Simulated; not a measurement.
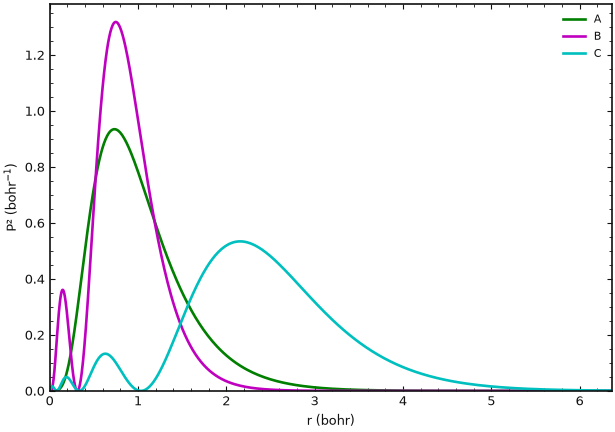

System: Mn²⁺ (Z = 25, 23 electrons), configuration [Ne] 3s2 3p5 3d5 4s1 (high spin). The calculation used the in-house radial solver at this level: non-relativistic Kohn-Sham, PBE, spin-polarised, spherical densities, point nucleus.

The plot shows the radial probability densities P² of 3p up, 3d up and 4s up.

Question: Which curve belongs to which orbital?

Answer: A is 3d up; B is 3p up; C is 4s up. 3p up: outer maximum at 0.749 bohr, ⟨r⟩ = 0.889 bohr, 1 node, eigenvalue −82.1 eV; 3d up: outer maximum at 0.735 bohr, ⟨r⟩ = 1.04 bohr, 0 nodes, eigenvalue −33.5 eV; 4s up: outer maximum at 2.16 bohr, ⟨r⟩ = 2.45 bohr, 3 nodes, eigenvalue −22.5 eV.

Time and hardware: the run behind this took 0.11 s of wall time on one thread (processor not recorded).
